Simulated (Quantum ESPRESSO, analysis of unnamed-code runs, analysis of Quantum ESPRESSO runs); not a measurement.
# Reproducing a measured local vibrational mode: U centre (hydride ion on a halide site) in LiF (Quantum ESPRESSO)

How near does this set-up come to the measured local vibrational mode? Subject: U centre (hydride ion on a halide site) in LiF. Set-up: PBE, GBRV 1.5 PBE, 32-site cell, PBE lattice, k: the zone centre alone. The model is a cell of 32 host atoms with 1 F taken out and 1 H put in. The frequencies come from force constants among the defect atom and its neighbours, with the masses of the isotopes named.

Measured beforehand: Threefold local mode of H-: 1024 cm⁻¹, by infrared absorption (4.2-77 K) (quoted in “Electronic Absorption and Internal and External Vibrational Data of Atomic and Molecular Ions Doped in Alkali Halide Crystals (NSRDS-NBS 52)”, 1974, S. C. Jain, A. V. R. Warrier, S. K. Agarwal, quoting earlier work (1969)). Threefold local mode of D-: 746 cm⁻¹, by infrared absorption (4.2-77 K) (quoted in “Electronic Absorption and Internal and External Vibrational Data of Atomic and Molecular Ions Doped in Alkali Halide Crystals (NSRDS-NBS 52)”, 1974, S. C. Jain, A. V. R. Warrier, S. K. Agarwal, quoting earlier work (1969)).

Main program and level: Quantum ESPRESSO 7.5; Quantum ESPRESSO plane-wave DFT, PBE, GBRV 1.5 PBE potentials; relaxation of all atoms of a defect supercell.

## 1. Set-up

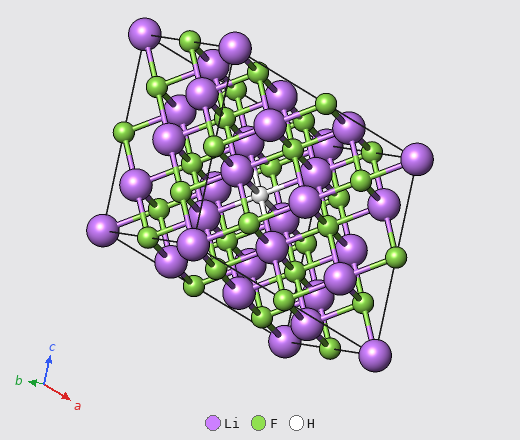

The cell as given, slightly off an axis (lithium purple, fluorine green, hydrogen white). Some periodic images of atoms are drawn too.

The cell holds 32 atoms: 16 Li, 15 F and 1 H. Cell: a = 7.041 Å, b = 7.041 Å, c = 7.041 Å, α = 109.5°, β = 109.5°, γ = 109.5°. It derives from LiF (space group Fm-3m). Nearest the centre at fractional (0.500, 0.500, 0.500): H27 at 0.00 Å, Li6 at 2.03 Å, Li12 at 2.03 Å, Li7 at 2.03 Å, Li15 at 2.03 Å, Li10 at 2.03 Å, Li16 at 2.03 Å, F18 at 2.87 Å.

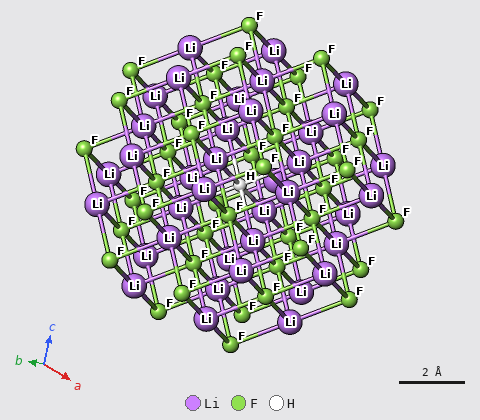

The atoms within 5 Å of the centre.

The host's primitive cell comes from a first run (Quantum ESPRESSO plane-wave DFT, PBE, GBRV 1.5 PBE potentials; relaxation of cell and atoms of a defect-free cell): vectors of 2.875, 2.875 and 2.875 Å. That is 8.40 Å³ an atom, 2.8 % over the diffraction cell's volume. The supercell is built on it.

## 2. Relaxation, charge 0

Every later number rests on the structure around the defect, so the atoms are relaxed at the host's lattice first.

The input, pw.in:

```
&CONTROL
  calculation = 'relax'
  prefix = 'pwscf'
  outdir = './tmp'
  pseudo_dir = './pseudo'
  tprnfor = .true.
  disk_io = 'low'
  nstep = 70
  forc_conv_thr = 0.00039
  etot_conv_thr = 0.0001
/
&SYSTEM
  ibrav = 0
  nat = 32
  ntyp = 3
  ecutwfc = 45
  ecutrho = 360
  nbnd = 81
  occupations = 'smearing'
  smearing = 'fd'
  degauss = 0.00073499
/
&ELECTRONS
  conv_thr = 3d-08
  electron_maxstep = 100
  mixing_beta = 0.5
/
&IONS
  ion_dynamics = 'bfgs'
/
ATOMIC_SPECIES
Li     6.9400 li_pbe_v1.4.uspp.F.UPF
F     18.9984 f_pbe_v1.4.uspp.F.UPF
H      1.0080 h_pbe_v1.4.uspp.F.UPF
CELL_PARAMETERS angstrom
  -4.0652575460    4.0652575460    4.0652575460
   4.0652575460   -4.0652575460    4.0652575460
   4.0652575460    4.0652575460   -4.0652575460
ATOMIC_POSITIONS crystal
Li     0.0000000000    0.0000000000    0.0000000000
Li     0.0000000000    0.2500000000    0.7500000000
Li     0.0000000000    0.5000000000    0.5000000000
Li     0.0000000000    0.7500000000    0.2500000000
Li     0.2500000000    0.0000000000    0.7500000000
Li     0.2500000000    0.2500000000    0.5000000000
Li     0.2500000000    0.5000000000    0.2500000000
Li     0.2500000000    0.7500000000    0.0000000000
Li     0.5000000000    0.0000000000    0.5000000000
Li     0.5000000000    0.2500000000    0.2500000000
Li     0.5000000000    0.5000000000    0.0000000000
Li     0.5000000000    0.7500000000    0.7500000000
Li     0.7500000000    0.0000000000    0.2500000000
Li     0.7500000000    0.2500000000    0.0000000000
Li     0.7500000000    0.5000000000    0.7500000000
Li     0.7500000000    0.7500000000    0.5000000000
F      0.0000000000    0.0000000000    0.5000000000
F      0.0000000000    0.2500000000    0.2500000000
F      0.0000000000    0.5000000000    0.0000000000
F      0.0000000000    0.7500000000    0.7500000000
F      0.2500000000    0.0000000000    0.2500000000
F      0.2500000000    0.2500000000    0.0000000000
F      0.2500000000    0.5000000000    0.7500000000
F      0.2500000000    0.7500000000    0.5000000000
F      0.5000000000    0.0000000000    0.0000000000
F      0.5000000000    0.2500000000    0.7500000000
H      0.5000000000    0.5000000000    0.5000000000
F      0.5000000000    0.7500000000    0.2500000000
F      0.7500000000    0.0000000000    0.7500000000
F      0.7500000000    0.2500000000    0.5000000000
F      0.7500000000    0.5000000000    0.2500000000
F      0.7500000000    0.7500000000    0.0000000000
K_POINTS gamma
```

Launch:

```bash
OMP_NUM_THREADS=1 mpirun -n 4 pw.x -in pw.in > pw.out
```

Log:

```text
This program is part of the open-source Quantum ESPRESSO suite
     for quantum simulation of materials; please cite
         "P. Giannozzi et al., J. Phys.:Condens. Matter 21 395502 (2009);
         "P. Giannozzi et al., J. Phys.:Condens. Matter 29 465901 (2017);
         "P. Giannozzi et al., J. Chem. Phys. 152 154105 (2020);
          URL
     in publications or presentations arising from this work. More details at

     gamma-point specific algorithms are used
     Message from routine setup:
     using ibrav=0 with symmetry is DISCOURAGED, use correct ibrav instead

     Subspace diagonalization in iterative solution of the eigenvalue problem:
     a serial algorithm will be used

     --------------------
     sticks:   dense  smooth     PW     G-vecs:    dense   smooth      PW
     Min        1196     599    150                52294    18547    2302
     Max        1198     602    152                52298    18552    2304
     Sum        4787    2403    603               209187    74197    9213

     Using Slab Decomposition

     bravais-lattice index     =            0
     lattice parameter (alat)  =      13.3060  a.u.
     unit-cell volume          =    1813.5135 (a.u.)^3
     number of atoms/cell      =           32
     number of atomic types    =            3
     number of electrons       =       154.00
     number of Kohn-Sham states=           81
     kinetic-energy cutoff     =      45.0000  Ry
     charge density cutoff     =     360.0000  Ry
     scf convergence threshold =      3.0E-08
     mixing beta               =       0.5000
     number of iterations used =            8  plain     mixing
     energy convergence thresh.=      1.0E-04
     force convergence thresh. =      3.9E-04
     Exchange-correlation=  SLA  PW   PBX  PBC
                           (   1   4   3   4   0   0   0)
     nstep                     =           70

     celldm(1)=  13.306001  celldm(2)=   0.000000  celldm(3)=   0.000000
     celldm(4)=   0.000000  celldm(5)=   0.000000  celldm(6)=   0.000000

     crystal axes: (cart. coord. in units of alat)
               a(1) = (  -0.577350   0.577350   0.577350 )
               a(2) = (   0.577350  -0.577350   0.577350 )
               a(3) = (   0.577350   0.577350  -0.577350 )

     reciprocal axes: (cart. coord. in units 2 pi/alat)
               b(1) = ( -0.000000  0.866025  0.866025 )
               b(2) = (  0.866025 -0.000000  0.866025 )
               b(3) = (  0.866025  0.866025  0.000000 )

     PseudoPot. # 1 for Li read from file:
     li_pbe_v1.4.uspp.F.UPF
     Pseudo is Ultrasoft, Zval =  3.0
     Generated by new atomic code, or converted to UPF format
     Using radial grid of  751 points,  5 beta functions with:
                l(1) =   0
                l(2) =   0
                l(3) =   0
                l(4) =   1
                l(5) =   1
     Q(r) pseudized with 10 coefficients,  rinner =    1.150   1.150   1.150

     PseudoPot. # 2 for F  read from file:
     f_pbe_v1.4.uspp.F.UPF
     Pseudo is Ultrasoft, Zval =  7.0
     Generated by new atomic code, or converted to UPF format
     Using radial grid of  799 points,  4 beta functions with:
                l(1) =   0
                l(2) =   0
                l(3) =   1
                l(4) =   1
     Q(r) pseudized with  8 coefficients,  rinner =    0.950   0.950   0.950

     PseudoPot. # 3 for H  read from file:
     h_pbe_v1.4.uspp.F.UPF
     Pseudo is Ultrasoft, Zval =  1.0
     Generated by new atomic code, or converted to UPF format
     Using radial grid of  615 points,  2 beta functions with:
                l(1) =   0
                l(2) =   0
     Q(r) pseudized with  8 coefficients,  rinner =    0.700

     atomic species   valence    mass     pseudopotential
     Li                3.00     6.94000     Li( 1.00)
     F                 7.00    18.99840     F ( 1.00)
     H                 1.00     1.00800     H ( 1.00)

     48 Sym. Ops., with inversion, found (36 have fractional translation)

   Cartesian axes

     site n.     atom                  positions (alat units)
         1        Li     tau(   1) = (   0.0000000   0.0000000   0.0000000  )
         2        Li     tau(   2) = (   0.5773503   0.2886751  -0.2886751  )
         3        Li     tau(   3) = (   0.5773503   0.0000000   0.0000000  )
         4        Li     tau(   4) = (   0.5773503  -0.2886751   0.2886751  )
         5        Li     tau(   5) = (   0.2886751   0.5773503  -0.2886751  )
         6        Li     tau(   6) = (   0.2886751   0.2886751   0.0000000  )
         7        Li     tau(   7) = (   0.2886751   0.0000000   0.2886751  )
         8        Li     tau(   8) = (   0.2886751  -0.2886751   0.5773503  )
         9        Li     tau(   9) = (   0.0000000   0.5773503   0.0000000  )
        10        Li     tau(  10) = (   0.0000000   0.2886751   0.2886751  )
        11        Li     tau(  11) = (   0.0000000   0.0000000   0.5773503  )
        12        Li     tau(  12) = (   0.5773503   0.2886751   0.2886751  )
        13        Li     tau(  13) = (  -0.2886751   0.5773503   0.2886751  )
        14        Li     tau(  14) = (  -0.2886751   0.2886751   0.5773503  )
        15        Li     tau(  15) = (   0.2886751   0.5773503   0.2886751  )
        16        Li     tau(  16) = (   0.2886751   0.2886751   0.5773503  )
        17        F      tau(  17) = (   0.2886751   0.2886751  -0.2886751  )
        18        F      tau(  18) = (   0.2886751   0.0000000   0.0000000  )
        19        F      tau(  19) = (   0.2886751  -0.2886751   0.2886751  )
        20        F      tau(  20) = (   0.8660254  -0.0000000   0.0000000  )
        21        F      tau(  21) = (   0.0000000   0.2886751   0.0000000  )
        22        F      tau(  22) = (   0.0000000   0.0000000   0.2886751  )
        23        F      tau(  23) = (   0.5773503   0.2886751   0.0000000  )
        24        F      tau(  24) = (   0.5773503  -0.0000000   0.2886751  )
        25        F      tau(  25) = (  -0.2886751   0.2886751   0.2886751  )
        26        F      tau(  26) = (   0.2886751   0.5773503   0.0000000  )
        27        H      tau(  27) = (   0.2886751   0.2886751   0.2886751  )
        28        F      tau(  28) = (   0.2886751  -0.0000000   0.5773503  )
        29        F      tau(  29) = (  -0.0000000   0.8660254   0.0000000  )
        30        F      tau(  30) = (  -0.0000000   0.5773503   0.2886751  )
        31        F      tau(  31) = (  -0.0000000   0.2886751   0.5773503  )
        32        F      tau(  32) = (  -0.0000000  -0.0000000   0.8660254  )

[...]
xc contribution           =    -198.01466201 Ry
     ewald contribution        =    -602.43138437 Ry

     convergence has been achieved in   5 iterations

     Forces acting on atoms (cartesian axes, Ry/au):

[...]
Total force =     0.004379     Total SCF correction =     0.000017
     Energy error            =      3.6E-05 Ry
     Gradient error          =      1.7E-03 Ry/Bohr

     number of scf cycles    =   3
     number of bfgs steps    =   2

     energy             old  =    -966.1622412615 Ry
     energy             new  =    -966.1622775322 Ry

     CASE: energy            _new < energy            _old

     new trust radius        =       0.0040038066 bohr
     new conv_thr            =       0.0000000003 Ry

ATOMIC_POSITIONS (crystal)
[...]
NEW-OLD atomic charge density approx. for the potential

     Self-consistent Calculation

[...]
Threshold (ethr) on eigenvalues was too large:
     Diagonalizing with lowered threshold

[...]
total energy              =    -966.16231465 Ry
[...]
total energy              =    -966.16231470 Ry
[...]
total energy              =    -966.16231472 Ry
[...]
iteration #  4     ecut=    45.00 Ry     beta= 0.50
[...]
total energy              =    -966.16231472 Ry
     estimated scf accuracy    <          9.1E-10 Ry

     iteration #  5     ecut=    45.00 Ry     beta= 0.50
     Davidson diagonalization with overlap
     ethr =  5.92E-13,  avg # of iterations =  2.0

     End of self-consistent calculation

          k = 0.0000 0.0000 0.0000 (  4607 PWs)   bands (ev):

[...]
10.9090

     the Fermi energy is     4.5546 ev

!    total energy              =    -966.16231472 Ry
     estimated scf accuracy    <          1.2E-10 Ry
     smearing contrib. (-TS)   =       0.00000000 Ry
     internal energy E=F+TS    =    -966.16231472 Ry

     The total energy is F=E-TS. E is the sum of the following terms:
     one-electron contribution =    -446.42726995 Ry
     hartree contribution      =     280.68450193 Ry
     xc contribution           =    -198.01495426 Ry
     ewald contribution        =    -602.40459244 Ry

     convergence has been achieved in   5 iterations

     Forces acting on atoms (cartesian axes, Ry/au):

[...]
Total force =     0.002760     Total SCF correction =     0.000047
     Energy error            =      3.7E-05 Ry
     Gradient error          =      1.1E-03 Ry/Bohr

     number of scf cycles    =   4
     number of bfgs steps    =   3

     energy             old  =    -966.1622775322 Ry
     energy             new  =    -966.1623147216 Ry

     CASE: energy            _new < energy            _old

     new trust radius        =       0.0060057099 bohr
     new conv_thr            =       0.0000000003 Ry

ATOMIC_POSITIONS (crystal)
[...]
NEW-OLD atomic charge density approx. for the potential

     Self-consistent Calculation

     iteration #  1     ecut=    45.00 Ry     beta= 0.50
     Davidson diagonalization with overlap
     ethr =  1.00E-06,  avg # of iterations =  4.0

     Threshold (ethr) on eigenvalues was too large:
     Diagonalizing with lowered threshold

     Davidson diagonalization with overlap
     ethr =  4.99E-10,  avg # of iterations =  5.0

     total energy              =    -966.16233857 Ry
     estimated scf accuracy    <       0.00000136 Ry

     iteration #  2     ecut=    45.00 Ry     beta= 0.50
     Davidson diagonalization with overlap
     ethr =  8.83E-10,  avg # of iterations =  2.0

     total energy              =    -966.16233864 Ry
     estimated scf accuracy    <       0.00000015 Ry

     iteration #  3     ecut=    45.00 Ry     beta= 0.50
     Davidson diagonalization with overlap
     ethr =  9.66E-11,  avg # of iterations =  4.0

     total energy              =    -966.16233867 Ry
     estimated scf accuracy    <       0.00000001 Ry

     iteration #  4     ecut=    45.00 Ry     beta= 0.50
     Davidson diagonalization with overlap
     ethr =  7.19E-12,  avg # of iterations =  4.0

     total energy              =    -966.16233867 Ry
     estimated scf accuracy    <          2.1E-09 Ry

     iteration #  5     ecut=    45.00 Ry     beta= 0.50
     Davidson diagonalization with overlap
     ethr =  1.37E-12,  avg # of iterations =  3.0

     total energy              =    -966.16233867 Ry
     estimated scf accuracy    <          8.0E-10 Ry

     iteration #  6     ecut=    45.00 Ry     beta= 0.50
     Davidson diagonalization with overlap
     ethr =  5.17E-13,  avg # of iterations =  2.0

     End of self-consistent calculation

          k = 0.0000 0.0000 0.0000 (  4607 PWs)   bands (ev):

[...]
-19.4573 -19.0774 -19.0774 -19.0456 -19.0456 -19.0456 -19.0454 -19.0454
   -19.0454 -19.0448 -19.0448 -19.0448 -18.8920 -18.8222 -18.8222  -2.3952
    -2.3952  -2.3952  -1.6951  -1.4004  -1.4004  -1.4004  -1.3845  -1.3845
    -1.3832  -1.3832  -1.3832  -1.2027  -1.2027  -1.2027  -0.8601  -0.8601
    -0.8601  -0.8595  -0.8523  -0.8523  -0.8497  -0.8497  -0.8497  -0.6755
    -0.6755  -0.6755  -0.5398  -0.5398  -0.5398  -0.1923  -0.1923  -0.1923
     0.1678   0.1678   0.1678   0.1799   0.1841   0.1841   0.1841   0.1847
     0.1847   0.3695   0.3695   0.3695   2.4716   9.5877  10.9256  10.9256
    10.9256

     the Fermi energy is     4.5685 ev

!    total energy              =    -966.16233867 Ry
     estimated scf accuracy    <          1.7E-11 Ry
     smearing contrib. (-TS)   =       0.00000000 Ry
     internal energy E=F+TS    =    -966.16233867 Ry

     The total energy is F=E-TS. E is the sum of the following terms:
     one-electron contribution =    -446.51149430 Ry
     hartree contribution      =     280.71885104 Ry
     xc contribution           =    -198.01542968 Ry
     ewald contribution        =    -602.35426574 Ry

     convergence has been achieved in   6 iterations

     Forces acting on atoms (cartesian axes, Ry/au):

[...]
atom   25 type  2   force =    -0.00000000    0.00000000   -0.00000000
     atom   26 type  2   force =     0.00000000    0.00024643   -0.00024643
     atom   27 type  3   force =    -0.00000000    0.00000000   -0.00000000
     atom   28 type  2   force =     0.00000000   -0.00024643    0.00024643
     atom   29 type  2   force =     0.00024643   -0.00000000    0.00024643
     atom   30 type  2   force =    -0.00024643    0.00024643   -0.00000000
     atom   31 type  2   force =    -0.00024643   -0.00000000    0.00024643
     atom   32 type  2   force =     0.00024643    0.00024643   -0.00000000

     Total force =     0.001435     Total SCF correction =     0.000016
     Energy error            =      2.4E-05 Ry
     Gradient error          =      3.2E-04 Ry/Bohr

     bfgs converged in   5 scf cycles and   4 bfgs steps
     (criteria: energy <  1.0E-04 Ry, force <  3.9E-04 Ry/Bohr)

     End of BFGS Geometry Optimization

     Final energy             =    -966.1623386739 Ry

     File ./tmp/pwscf.bfgs deleted, as requested
Begin final coordinates

ATOMIC_POSITIONS (crystal)
[...]
F                0.5000000000        0.0000000000       -0.0000000000
F                0.5000000000        0.2501950228        0.7498049772
H                0.5000000000        0.5000000000        0.5000000000
F                0.5000000000        0.7498049772        0.2501950228
F                0.7498049772       -0.0003900457        0.7498049772
F                0.7498049772        0.2501950228        0.5000000000
F                0.7498049772        0.5000000000        0.2501950228
F                0.7498049772        0.7498049772       -0.0003900457
End final coordinates

=------------------------------------------------------------------------------=
   JOB DONE.
=------------------------------------------------------------------------------=
```

It took 21 s on 4 MPI ranks of AMD EPYC 7R13 (Zen 3), shared host; peak memory 0.41 GiB; 85 s of CPU time.

The run converged, but on settings that a careful run would not use, so its numbers are not the defect's.

(Part 1 of 2 ends here.)

[Logs are printed without paths, hosts, clocks, repeated set-up lines and the standing remarks that a program may print on its own settings, such as how far it seeks lower states.]

[Hosts, paths, dates, database ids (printed as entryN), source tags and the programs' standing remarks are cut or masked in the printed files.]

[For some hosts the program warned that the k-mesh of the response run may be too coarse for force constants and the static dielectric constant; such warnings are not shown here.]
